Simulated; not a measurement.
# TiO₂: how far functionals differ on the gap

Anatase (TiO₂), tetragonal, space group I4₁/amd (No. 141); a = 3.784 Å and c = 9.515 Å. Every run used the same cell, in the unnamed code. The cell is the measured one.

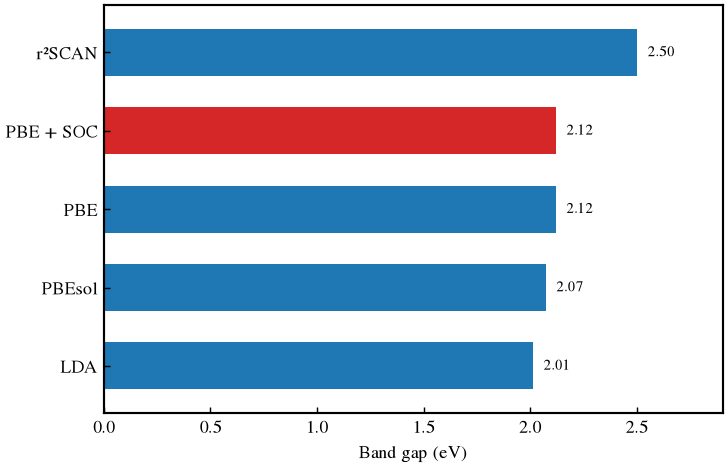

LDA gives the smallest gap, 2.01 eV, and r²SCAN the largest, 2.50 eV. Spin–orbit coupling (SOC) changes the gap of PBE by less than 0.02 eV.

Values given without a source come from calculations.

Measured cost of this study's runs, whether or not they are used above (PBEsol, TiO2, 6 atoms), all on 4 threads of Arm Neoverse V2, shared host:

| program | run | k-mesh | cutoff | dense mesh | runs | wall time |
| --- | --- | --- | --- | --- | --- | --- |
| unnamed code | SCF | 6×6×6 | 420 eV | – | 1 | 1.4 s |
| unnamed code | relaxation of atoms | 10×10×10 | 420 eV | – | 1 | 8.1 s |
| unnamed code | SCF, dense-mesh levels and bands, from a saved state | 10×10×10 | 420 eV | 16×16×16 | 1 | 10 s |
| unnamed code | SCF and states at listed k-points, from a saved state | 10×10×10 | 420 eV | – | 2 | 2.6 to 5.6 s each |
| BoltzTraP2 | BoltzTraP2 interpolation and integration | – | – | 16×16×16 | 1 | 6.3 s |
| unnamed code | relaxation of atoms and states at listed k-points | 8×8×8 | 420 eV | – | 6 | 7.7 to 13 s each |
| unnamed code | SCF | 8×8×8 | 420 eV | – | 1 | 1.9 s |
| unnamed code | DFPT phonons | 10×10×10 | 420 eV | – | 1 | 6.8 min |
